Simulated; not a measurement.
# The band structure of Al₂Pt

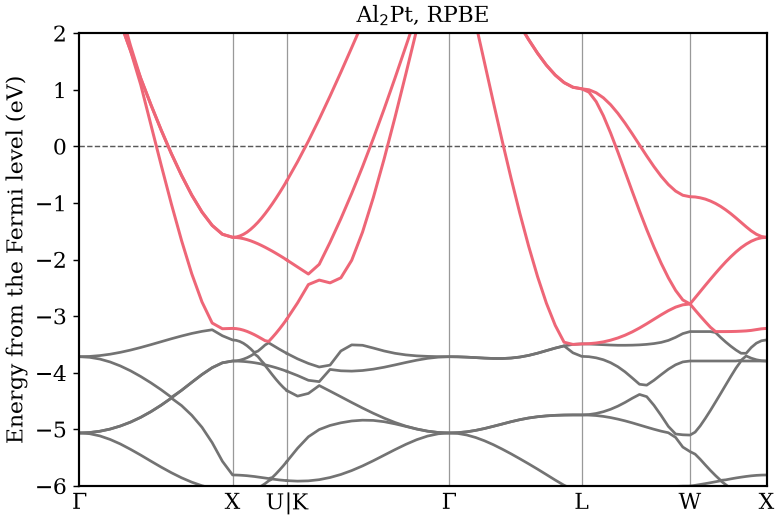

Al₂Pt (space group Fm3̄m, No. 225), a = 5.910 Å. The plot shows bands computed with RPBE (a plane-wave cutoff of 420 eV and 12 × 12 × 12 k-points). Zero is the Fermi level.

There is no gap: three bands pass through the Fermi level on the path. The lowest of them runs from −3.50 eV between L and Γ (about 7 % of the way from L) to 3.09 eV between Γ and X (about 13 % of the way from Γ). Another, higher up, runs from −2.78 eV at W to 3.81 eV at Γ. No spin–orbit coupling is included, which for Pt changes the bands noticeably.

The run (SCF, bands and DOS, RPBE, Al2Pt, 3 atoms, k-mesh 12×12×12, cutoff 420 eV, dense mesh 18×18×18) took 15 s on 2 threads of AMD EPYC 7R43 (Zen 3), shared host.
